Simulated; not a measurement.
**MnRh: spin spirals**

Aim: the energy of flat spin spirals in MnRh along Γ to R, by the generalised Bloch theorem, without spin-orbit coupling. Methods of the runs shown: PAW.

Method: DFT, PBE, PAW with the program's default frozen-core files, scalar-relativistic.

## 1. The system as given

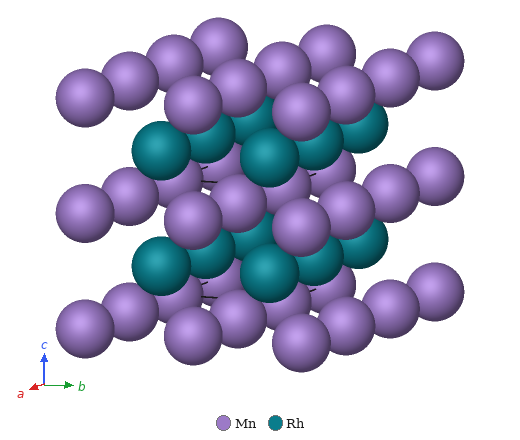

The starting structure, seen slightly off an axis (manganese light purple, rhodium blue). 3×2×2 cells are drawn. Atoms on the faces are drawn again on the opposite ones.

As a file:

```cif
data_structure
_symmetry_space_group_name_H-M 'P 1'
_symmetry_Int_Tables_number 1
_cell_length_a 3.0440
_cell_length_b 3.0440
_cell_length_c 3.0440
_cell_angle_alpha 90.000
_cell_angle_beta 90.000
_cell_angle_gamma 90.000
_cell_volume 28.21
loop_
_atom_site_label
_atom_site_type_symbol
_atom_site_fract_x
_atom_site_fract_y
_atom_site_fract_z
_atom_site_occupancy
Mn1 Mn 0.00000 0.00000 0.00000 1
Rh1 Rh 0.50000 0.50000 0.50000 1
```

Atoms are numbered in the order of the input: Mn1, Rh2.

## 2. Free moments from the typed start, PAW

Input file input.yaml:

```yaml
crystal:
  lattice:
    - [3.044, 0.0, 0.0]
    - [0.0, 3.044, 0.0]
    - [0.0, 0.0, 3.044]
  atoms:
    - { symbol: Mn, position: [0.0, 0.0, 0.0], spin: 4.0 }
    - { symbol: Rh, position: [0.5, 0.5, 0.5] }
magnetization:
  spin_polarized: true
kpoints:
  mp_grid: { grid: [12, 12, 12] }
scf:
  occupations: { method: fermi_dirac, width: 0.05 }
  lower_state_search: "off"
hamiltonian:
  xc: pbe
  pseudopotentials: { kind: paw }
output:
  forces: true
  stress: true
  eigenvalues: true
```

Command:

```sh
dft run input.yaml --threads 2 --pin off --max-ram 5120MiB --backend cpu --events-out ev --progress --plain --runs-dir out
```

The log of the run, shortened:

```text
[...]
Pseudopotentials: kind: paw
Pseudopotential: Mn, paw, valence charge 15, recommended cutoff 420 eV (normal)
Pseudopotential: Rh, paw, valence charge 17, recommended cutoff 420 eV (normal)
Functional definition: PBE
[...]
Crystal: 2 atoms, lattice volume = 28.206 Å³
Basis set: ecut = 420 eV, 515 PW (Γ), exchange–correlation on 48×48×48 points (8 copies of the dense FFT grid, shifted against one another)
Bands: 22, of which v1, the nominal top of the filled ones, is band 16 counted from 1 (15 counted from 0)
Symmetry: 48 space group operations
Space group: Pm-3m (ITA 221), of the structure as read, at distance tolerance 3.0e-5 Å
Magnetic group: BNS 221.92 (UNI 1594), of the structure as read, at distance tolerance 3.0e-5 Å
k-points: 84 of 1728
[...]
Starting moments: Σ|m| = 4 μB on 1 of 2 sites
[...]
SCF iter   1: F=—  HF=-10303.213388 eV  |F-HF|=—  |Δ(HF+E_count)|=         —  Δρ=1.21e-1 (↑6.31e-2 ↓1.21e-1)  dr2=1.30e1  dr2_m=3.00e-1  M=3.641 μB ∫|m|=3.660 μB  β_m=0.30  ethr=3.10e-3  ⟨swp⟩=4.5  Hψ=13837  notcnv=0
[...]
spin-set hold released at iteration 4 (the charge has settled, or the pull on large starting moments outlasts its swing): the magnetisation degrees of freedom join the quasi-Newton model from the next iteration; the mixer history was flushed
[...]
SCF iter  13: F=-10302.055270 eV  HF=-10302.055270 eV  |F-HF|=2.36e-11  |Δ(HF+E_count)|=   2.36e-9  Δρ=4.89e-7 (↑4.89e-7 ↓1.94e-7)  dr2=3.41e-11  dr2_m=2.53e-11  M=4.093 μB ∫|m|=4.166 μB  ethr=1.23e-10  ⟨swp⟩=2.1  Hψ=10599  notcnv=0
[...]
SCF converged after 13 iterations
an eigenvalue changed by more than its tolerance at an iteration that met the thresholds in force, so the SCF went on 1 time: the last check found none over its tolerance
Magnetization: 4.0925 μB (18.0463 up, 13.9537 down)
Absolute magnetization: 4.1644 μB (∫|ρ↑−ρ↓|, with the PAW one-centre terms)
Spin contamination: 0.1217 ħ² per cell (⟨S²⟩ above its minimum at these occupations)
Per-site moments (μB) at R_I (Å): [(3.4744263382913334, 1.0874247982619303), (0.5311225965759321, 1.0874247982619303)]
Free energy (F): -10302.055270 eV
[...]
E sigma→0 (E₀):  -10302.049491 eV
Entropy (-TS):   -0.011558 eV (-5.779 meV/atom)
Fermi energy:    18.335436 eV
[...]
--- Forces (eV/Å), atoms counted from 1 ---
  atom   1  Mn    -0.00000000     0.00000000     0.00000000
  atom   2  Rh     0.00000000     0.00000000     0.00000000
[...]
--- Stress (GPa, compression-positive) ---
       -2.076253       0.000000       0.000000
        0.000000      -2.076253       0.000000
        0.000000       0.000000      -2.076253
  P = ⅓ Tr σ = -2.0763 GPa (-20.763 kbar)
--- Band table (eV; the first three rows and the last of 168) ---
  k-point 0 ↑: bands = ["-62.5686", "-60.1400", "-31.2848", "-31.2848", "-31.2848", "-27.9852", "-27.9852", "-27.9852", "10.5087", "13.1036", "13.1036", "15.7109", "15.7109", "15.7109", "17.2158", "17.2158", "18.6102", "18.6102", "18.6102", "26.8974", "26.8974", "26.8974"]
[...]
```

It took 4.8 s on 2 threads of Intel Xeon at 2.80GHz (Skylake/Cascade Lake), shared host; peak memory 0.43 GiB.

In short: total moment 4.09 μB; site moments Mn1 3.47, Rh2 0.53 μB; pressure -2.08 GPa; no gap.

## 3. Spiral at q = 0, PAW

Input file input.yaml:

```yaml
crystal:
  lattice:
    - [3.044, 0.0, 0.0]
    - [0.0, 3.044, 0.0]
    - [0.0, 0.0, 3.044]
  atoms:
    - { symbol: Mn, position: [0.0, 0.0, 0.0], spin: 3.5, spin_axis: [1.0, 0.0, 0.0] }
    - { symbol: Rh, position: [0.5, 0.5, 0.5], spin: 0.5, spin_axis: [1.0, 0.0, 0.0] }
magnetization:
  noncollinear: true
  spin_spiral: { q: [0.0, 0.0, 0.0] }
kpoints:
  mp_grid: { grid: [12, 12, 12] }
scf:
  occupations: { method: fermi_dirac, width: 0.05 }
  lower_state_search: "off"
hamiltonian:
  xc: pbe
  pseudopotentials: { kind: paw }
output:
  eigenvalues: false
```

Command:

```sh
dft run input.yaml --threads 2 --pin off --max-ram 5120MiB --backend cpu --events-out ev --progress --plain --runs-dir out
```

The log of the run, shortened:

```text
settings of this run that can trade accuracy for cost: output.eigenvalues: false. Do not mix this run's numbers with those of runs without the same settings; the input reference describes each key
[...]
[... 4 set-up lines as earlier in the session ...]
[...]
Crystal: 2 atoms, lattice volume = 28.206 Å³
Basis set: ecut = 420 eV, 515 PW (Γ)
Bands: 40, of which v1, the nominal top of the filled ones, is band 32 counted from 1 (31 counted from 0)
[... 1 set-up line as earlier in the session ...]
k-points: 84 of 1728
Spin spiral: q = (0, 0, 0) of the reciprocal vectors; moments are told in the frame that turns with it, a site's in that at the site
[...]
Starting moments: Σ|m| = 4 μB on 2 of 2 sites
[...]
SCF iter  13: F=-10302.055270 eV  HF=-10302.055270 eV  |F-HF|=5.90e-9  |Δ(HF+E_count)|=   1.47e-7  Δρ=1.19e-5  dr2=5.01e-9  dr2_m=9.11e-9  ethr=3.13e-10  |M|=4.09e0 ∫|m|=4.17e0 μB  |m|>n=0.0e0 m-floor=0.0e0 τ_xc=7.9e-9 mc-row=0.0e0  ⟨swp⟩=3.0  Hψ=8060  notcnv=0
[...]
SCF converged after 13 iterations
Magnetization: |M| = 4.0925 μB,  M = (+4.0925, -0.0000, +0.0000) μB
Absolute magnetization: 4.1644 μB (∫|m|, with the PAW one-centre terms)
  site 0: m = (+3.4744, -0.0000, +0.0000) μB, |m| = 3.4744 μB  (R = 1.09 Å)
  site 1: m = (+0.5312, -0.0000, +0.0000) μB, |m| = 0.5312 μB  (R = 1.09 Å)
Free energy (F): -10302.055270 eV
[...]
E sigma→0 (E₀):  -10302.049491 eV
Entropy (-TS):   -0.011558 eV (-5.779 meV/atom)
Fermi energy:    18.335414 eV
[...]
settings of this run that can trade accuracy for cost: output.eigenvalues: false. Do not mix this run's numbers with those of runs without the same settings; the input reference describes each key
```

Wall time 16 s (2 threads of Intel Xeon at 2.80GHz (Skylake/Cascade Lake), shared host); peak memory 0.5 GiB.

Result: moment of the cell in the turning frame 4.09 μB; moments (x, y, z) Mn1 (3.47, 0.00, 0.00), Rh2 (0.53, 0.00, 0.00) μB.

## 4. Spiral at 0.167 of the way from Γ to R, PAW

Edit input.yaml of step 3 so:

```diff
@@ -10,5 +10,5 @@
   noncollinear: true
-  spin_spiral: { q: [0.0, 0.0, 0.0] }
+  spin_spiral: { q: [0.0833333333, 0.0833333333, 0.0833333333] }
 kpoints:
-  mp_grid: { grid: [12, 12, 12] }
+  mp_grid: { grid: [12, 12, 12], shift: [0.5, 0.5, 0.5] }
 scf:
```

Command:

```sh
dft run input.yaml --threads 2 --pin off --max-ram 5120MiB --backend cpu --events-out ev --progress --plain --runs-dir out
```

The log of the run, shortened:

```text
settings of this run that can trade accuracy for cost: output.eigenvalues: false. Do not mix this run's numbers with those of runs without the same settings; the input reference describes each key
[...]
[... 4 set-up lines as earlier in the session ...]
[...]
Crystal: 2 atoms, lattice volume = 28.206 Å³
Basis set: ecut = 420 eV, 515 PW (Γ)
Bands: 40, of which v1, the nominal top of the filled ones, is band 32 counted from 1 (31 counted from 0)
Symmetry: 6 space group operations
k-points: 182 of 1728
Spin spiral: q = (0.0833333333, 0.0833333333, 0.0833333333) of the reciprocal vectors; moments are told in the frame that turns with it, a site's in that at the site
[...]
Starting moments: Σ|m| = 4 μB on 2 of 2 sites
[...]
SCF iter  14: F=-10302.043653 eV  HF=-10302.043653 eV  |F-HF|=4.31e-9  |Δ(HF+E_count)|=   2.09e-9  Δρ=4.38e-6  dr2=5.17e-9  dr2_m=4.69e-10  ethr=3.13e-10  |M|=4.06e0 ∫|m|=4.18e0 μB  |m|>n=0.0e0 m-floor=0.0e0 τ_xc=1.9e-2 mc-row=0.0e0  ⟨swp⟩=2.5  Hψ=14113  notcnv=0
[...]
SCF converged after 14 iterations
Magnetization: |M| = 4.0555 μB,  M = (+4.0555, +0.0000, +0.0000) μB
Absolute magnetization: 4.1837 μB (∫|m|, with the PAW one-centre terms)
  site 0: m = (+3.5112, +0.0000, +0.0000) μB, |m| = 3.5112 μB  (R = 1.09 Å)
  site 1: m = (+0.4763, +0.0000, +0.0000) μB, |m| = 0.4763 μB  (R = 1.09 Å)
Free energy (F): -10302.043653 eV
[...]
E sigma→0 (E₀):  -10302.035324 eV
Entropy (-TS):   -0.016657 eV (-8.329 meV/atom)
Fermi energy:    18.339427 eV
[...]
settings of this run that can trade accuracy for cost: output.eigenvalues: false. Do not mix this run's numbers with those of runs without the same settings; the input reference describes each key
```

Wall time 38 s (2 threads of Intel Xeon at 2.80GHz (Skylake/Cascade Lake), shared host); peak memory 0.66 GiB.

Read from it: moment of the cell in the turning frame 4.06 μB; moments (x, y, z) Mn1 (3.51, 0.00, 0.00), Rh2 (0.48, 0.00, 0.00) μB.

## 5. Spiral at 0.333 of the way from Γ to R, PAW

Edit input.yaml of step 4 so:

```diff
@@ -10,5 +10,5 @@
   noncollinear: true
-  spin_spiral: { q: [0.0833333333, 0.0833333333, 0.0833333333] }
+  spin_spiral: { q: [0.1666666667, 0.1666666667, 0.1666666667] }
 kpoints:
-  mp_grid: { grid: [12, 12, 12], shift: [0.5, 0.5, 0.5] }
+  mp_grid: { grid: [12, 12, 12] }
 scf:
```

Command:

```sh
dft run input.yaml --threads 2 --pin off --max-ram 5120MiB --backend cpu --events-out ev --progress --plain --runs-dir out
```

The log of the run, shortened:

```text
settings of this run that can trade accuracy for cost: output.eigenvalues: false. Do not mix this run's numbers with those of runs without the same settings; the input reference describes each key
[...]
[... 4 set-up lines as earlier in the session ...]
[...]
Crystal: 2 atoms, lattice volume = 28.206 Å³
Basis set: ecut = 420 eV, 515 PW (Γ)
Bands: 40, of which v1, the nominal top of the filled ones, is band 32 counted from 1 (31 counted from 0)
[... 1 set-up line as earlier in the session ...]
k-points: 189 of 1728
Spin spiral: q = (0.1666666667, 0.1666666667, 0.1666666667) of the reciprocal vectors; moments are told in the frame that turns with it, a site's in that at the site
[...]
Starting moments: Σ|m| = 4 μB on 2 of 2 sites
[...]
SCF converged after 16 iterations
an eigenvalue changed by more than its tolerance at an iteration that met the thresholds in force, so the SCF went on 1 time: the last check found none over its tolerance
Magnetization: |M| = 3.9059 μB,  M = (+3.9059, +0.0000, +0.0000) μB
Absolute magnetization: 4.1511 μB (∫|m|, with the PAW one-centre terms)
  site 0: m = (+3.5771, +0.0000, +0.0000) μB, |m| = 3.5771 μB  (R = 1.09 Å)
  site 1: m = (+0.3389, -0.0000, +0.0000) μB, |m| = 0.3389 μB  (R = 1.09 Å)
Free energy (F): -10302.046134 eV
[...]
E sigma→0 (E₀):  -10302.038077 eV
Entropy (-TS):   -0.016114 eV (-8.057 meV/atom)
Fermi energy:    18.365529 eV
[...]
settings of this run that can trade accuracy for cost: output.eigenvalues: false. Do not mix this run's numbers with those of runs without the same settings; the input reference describes each key
```

Run time: 52 s. Hardware: 2 threads of Intel Xeon at 2.80GHz (Skylake/Cascade Lake), shared host; peak memory 0.67 GiB.

Result: moment of the cell in the turning frame 3.91 μB; moments (x, y, z) Mn1 (3.58, 0.00, 0.00), Rh2 (0.34, 0.00, 0.00) μB.

## 6. Spiral at 0.5 of the way from Γ to R, PAW

Edit input.yaml of step 5 so:

```diff
@@ -10,5 +10,5 @@
   noncollinear: true
-  spin_spiral: { q: [0.1666666667, 0.1666666667, 0.1666666667] }
+  spin_spiral: { q: [0.25, 0.25, 0.25] }
 kpoints:
-  mp_grid: { grid: [12, 12, 12] }
+  mp_grid: { grid: [12, 12, 12], shift: [0.5, 0.5, 0.5] }
 scf:
```

Command:

```sh
dft run input.yaml --threads 2 --pin off --max-ram 5120MiB --backend cpu --events-out ev --progress --plain --runs-dir out
```

The log of the run, shortened:

```text
settings of this run that can trade accuracy for cost: output.eigenvalues: false. Do not mix this run's numbers with those of runs without the same settings; the input reference describes each key
[...]
[... 4 set-up lines as earlier in the session ...]
[...]
Crystal: 2 atoms, lattice volume = 28.206 Å³
Basis set: ecut = 420 eV, 515 PW (Γ)
Bands: 40, of which v1, the nominal top of the filled ones, is band 32 counted from 1 (31 counted from 0)
[... 1 set-up line as earlier in the session ...]
k-points: 182 of 1728
Spin spiral: q = (0.25, 0.25, 0.25) of the reciprocal vectors; moments are told in the frame that turns with it, a site's in that at the site
[...]
Starting moments: Σ|m| = 4 μB on 2 of 2 sites
[...]
SCF iter  16: F=-10302.061281 eV  HF=-10302.061281 eV  |F-HF|=2.11e-10  |Δ(HF+E_count)|=   3.26e-8  Δρ=7.03e-6  dr2=2.05e-9  dr2_m=3.48e-9  ethr=1.94e-10  |M|=3.63e0 ∫|m|=4.01e0 μB  |m|>n=0.0e0 m-floor=0.0e0 τ_xc=3.8e-2 mc-row=0.0e0  ⟨swp⟩=1.6  Hψ=18382  notcnv=0
[...]
SCF converged after 16 iterations
Magnetization: |M| = 3.6284 μB,  M = (+3.6284, +0.0000, +0.0000) μB
Absolute magnetization: 4.0091 μB (∫|m|, with the PAW one-centre terms)
  site 0: m = (+3.5803, +0.0000, +0.0000) μB, |m| = 3.5803 μB  (R = 1.09 Å)
  site 1: m = (+0.1776, +0.0000, +0.0000) μB, |m| = 0.1776 μB  (R = 1.09 Å)
Free energy (F): -10302.061281 eV
[...]
E sigma→0 (E₀):  -10302.052709 eV
Entropy (-TS):   -0.017144 eV (-8.572 meV/atom)
Fermi energy:    18.352967 eV
[...]
settings of this run that can trade accuracy for cost: output.eigenvalues: false. Do not mix this run's numbers with those of runs without the same settings; the input reference describes each key
```

Run time: 48 s. Hardware: 2 threads of Intel Xeon at 2.80GHz (Skylake/Cascade Lake), shared host; peak memory 0.67 GiB.

In short: moment of the cell in the turning frame 3.63 μB; moments (x, y, z) Mn1 (3.58, 0.00, 0.00), Rh2 (0.18, 0.00, 0.00) μB.

## 7. Spiral at 0.667 of the way from Γ to R, PAW

Edit input.yaml of step 6 so:

```diff
@@ -10,5 +10,5 @@
   noncollinear: true
-  spin_spiral: { q: [0.25, 0.25, 0.25] }
+  spin_spiral: { q: [0.3333333333, 0.3333333333, 0.3333333333] }
 kpoints:
-  mp_grid: { grid: [12, 12, 12], shift: [0.5, 0.5, 0.5] }
+  mp_grid: { grid: [12, 12, 12] }
 scf:
```

Command:

```sh
dft run input.yaml --threads 2 --pin off --max-ram 5120MiB --backend cpu --events-out ev --progress --plain --runs-dir out
```

The log of the run, shortened:

```text
settings of this run that can trade accuracy for cost: output.eigenvalues: false. Do not mix this run's numbers with those of runs without the same settings; the input reference describes each key
[...]
[... 4 set-up lines as earlier in the session ...]
[...]
Crystal: 2 atoms, lattice volume = 28.206 Å³
Basis set: ecut = 420 eV, 515 PW (Γ)
Bands: 40, of which v1, the nominal top of the filled ones, is band 32 counted from 1 (31 counted from 0)
[... 1 set-up line as earlier in the session ...]
k-points: 189 of 1728
Spin spiral: q = (0.3333333333, 0.3333333333, 0.3333333333) of the reciprocal vectors; moments are told in the frame that turns with it, a site's in that at the site
[...]
Starting moments: Σ|m| = 4 μB on 2 of 2 sites
[...]
SCF iter  16: F=-10302.054715 eV  HF=-10302.054715 eV  |F-HF|=3.53e-10  |Δ(HF+E_count)|=   1.08e-8  Δρ=5.56e-6  dr2=1.89e-9  dr2_m=2.21e-9  ethr=1.01e-10  |M|=3.34e0 ∫|m|=3.88e0 μB  |m|>n=0.0e0 m-floor=0.0e0 τ_xc=3.0e-2 mc-row=0.0e0  ⟨swp⟩=2.0  Hψ=27336  notcnv=0
[...]
SCF converged after 16 iterations
Magnetization: |M| = 3.3426 μB,  M = (+3.3426, +0.0000, +0.0000) μB
Absolute magnetization: 3.8834 μB (∫|m|, with the PAW one-centre terms)
  site 0: m = (+3.5666, +0.0000, +0.0000) μB, |m| = 3.5666 μB  (R = 1.09 Å)
  site 1: m = (+0.0258, -0.0000, +0.0000) μB, |m| = 0.0258 μB  (R = 1.09 Å)
Free energy (F): -10302.054715 eV
[...]
E sigma→0 (E₀):  -10302.046009 eV
Entropy (-TS):   -0.017412 eV (-8.706 meV/atom)
Fermi energy:    18.303596 eV
[...]
settings of this run that can trade accuracy for cost: output.eigenvalues: false. Do not mix this run's numbers with those of runs without the same settings; the input reference describes each key
```

Run time: 52 s. Hardware: 2 threads of Intel Xeon at 2.80GHz (Skylake/Cascade Lake), shared host; peak memory 0.69 GiB.

In short: moment of the cell in the turning frame 3.34 μB; moments (x, y, z) Mn1 (3.57, 0.00, 0.00) μB.

## 8. Spiral at 0.833 of the way from Γ to R, PAW

Edit input.yaml of step 7 so:

```diff
@@ -10,5 +10,5 @@
   noncollinear: true
-  spin_spiral: { q: [0.3333333333, 0.3333333333, 0.3333333333] }
+  spin_spiral: { q: [0.4166666667, 0.4166666667, 0.4166666667] }
 kpoints:
-  mp_grid: { grid: [12, 12, 12] }
+  mp_grid: { grid: [12, 12, 12], shift: [0.5, 0.5, 0.5] }
 scf:
```

Command:

```sh
dft run input.yaml --threads 2 --pin off --max-ram 5120MiB --backend cpu --events-out ev --progress --plain --runs-dir out
```

The log of the run, shortened:

```text
settings of this run that can trade accuracy for cost: output.eigenvalues: false. Do not mix this run's numbers with those of runs without the same settings; the input reference describes each key
[...]
[... 4 set-up lines as earlier in the session ...]
[...]
Crystal: 2 atoms, lattice volume = 28.206 Å³
Basis set: ecut = 420 eV, 515 PW (Γ)
Bands: 40, of which v1, the nominal top of the filled ones, is band 32 counted from 1 (31 counted from 0)
[... 1 set-up line as earlier in the session ...]
k-points: 182 of 1728
Spin spiral: q = (0.4166666667, 0.4166666667, 0.4166666667) of the reciprocal vectors; moments are told in the frame that turns with it, a site's in that at the site
[...]
Starting moments: Σ|m| = 4 μB on 2 of 2 sites
[...]
SCF converged after 17 iterations
an eigenvalue changed by more than its tolerance at an iteration that met the thresholds in force, so the SCF went on 1 time: the last check found none over its tolerance
Magnetization: |M| = 3.1473 μB,  M = (+3.1473, -0.0000, +0.0000) μB
Absolute magnetization: 3.8313 μB (∫|m|, with the PAW one-centre terms)
  site 0: m = (+3.5537, -0.0000, +0.0000) μB, |m| = 3.5537 μB  (R = 1.09 Å)
  site 1: m = (-0.0198, -0.0000, +0.0000) μB, |m| = 0.0198 μB  (R = 1.09 Å)
Free energy (F): -10302.017066 eV
[...]
E sigma→0 (E₀):  -10302.007727 eV
Entropy (-TS):   -0.018680 eV (-9.340 meV/atom)
Fermi energy:    18.268539 eV
[...]
settings of this run that can trade accuracy for cost: output.eigenvalues: false. Do not mix this run's numbers with those of runs without the same settings; the input reference describes each key
```

Wall time 57 s (2 threads of Intel Xeon at 2.80GHz (Skylake/Cascade Lake), shared host); peak memory 0.66 GiB.

Read from it: moment of the cell in the turning frame 3.15 μB; moments (x, y, z) Mn1 (3.55, 0.00, 0.00) μB.

## 9. Spiral at 1 of the way from Γ to R, PAW

Edit input.yaml of step 8 so:

```diff
@@ -10,5 +10,5 @@
   noncollinear: true
-  spin_spiral: { q: [0.4166666667, 0.4166666667, 0.4166666667] }
+  spin_spiral: { q: [0.5, 0.5, 0.5] }
 kpoints:
-  mp_grid: { grid: [12, 12, 12], shift: [0.5, 0.5, 0.5] }
+  mp_grid: { grid: [12, 12, 12] }
 scf:
```

Command:

```sh
dft run input.yaml --threads 2 --pin off --max-ram 5120MiB --backend cpu --events-out ev --progress --plain --runs-dir out
```

The log of the run, shortened:

```text
settings of this run that can trade accuracy for cost: output.eigenvalues: false. Do not mix this run's numbers with those of runs without the same settings; the input reference describes each key
[...]
[... 4 set-up lines as earlier in the session ...]
[...]
Crystal: 2 atoms, lattice volume = 28.206 Å³
Basis set: ecut = 420 eV, 515 PW (Γ)
Bands: 40, of which v1, the nominal top of the filled ones, is band 32 counted from 1 (31 counted from 0)
[... 1 set-up line as earlier in the session ...]
k-points: 189 of 1728
Spin spiral: q = (0.5, 0.5, 0.5) of the reciprocal vectors; moments are told in the frame that turns with it, a site's in that at the site
[...]
Starting moments: Σ|m| = 4 μB on 2 of 2 sites
[...]
SCF converged after 16 iterations
an eigenvalue changed by more than its tolerance at an iteration that met the thresholds in force, so the SCF went on 1 time: the last check found none over its tolerance
Magnetization: |M| = 2.9550 μB,  M = (+2.9550, -0.0000, +0.0000) μB
Absolute magnetization: 3.7612 μB (∫|m|, with the PAW one-centre terms)
  site 0: m = (+3.5409, -0.0000, +0.0000) μB, |m| = 3.5409 μB  (R = 1.09 Å)
  site 1: m = (+0.0000, -0.0000, +0.0000) μB, |m| = 0.0000 μB  (R = 1.09 Å)
Free energy (F): -10301.979156 eV
[...]
E sigma→0 (E₀):  -10301.968308 eV
Entropy (-TS):   -0.021697 eV (-10.848 meV/atom)
Fermi energy:    18.333688 eV
[...]
settings of this run that can trade accuracy for cost: output.eigenvalues: false. Do not mix this run's numbers with those of runs without the same settings; the input reference describes each key
```

Wall time 52 s (2 threads of Intel Xeon at 2.80GHz (Skylake/Cascade Lake), shared host); peak memory 0.7 GiB.

Result: moment of the cell in the turning frame 2.96 μB; moments (x, y, z) Mn1 (3.54, 0.00, 0.00) μB.

(Continued in part 2 of 2.)
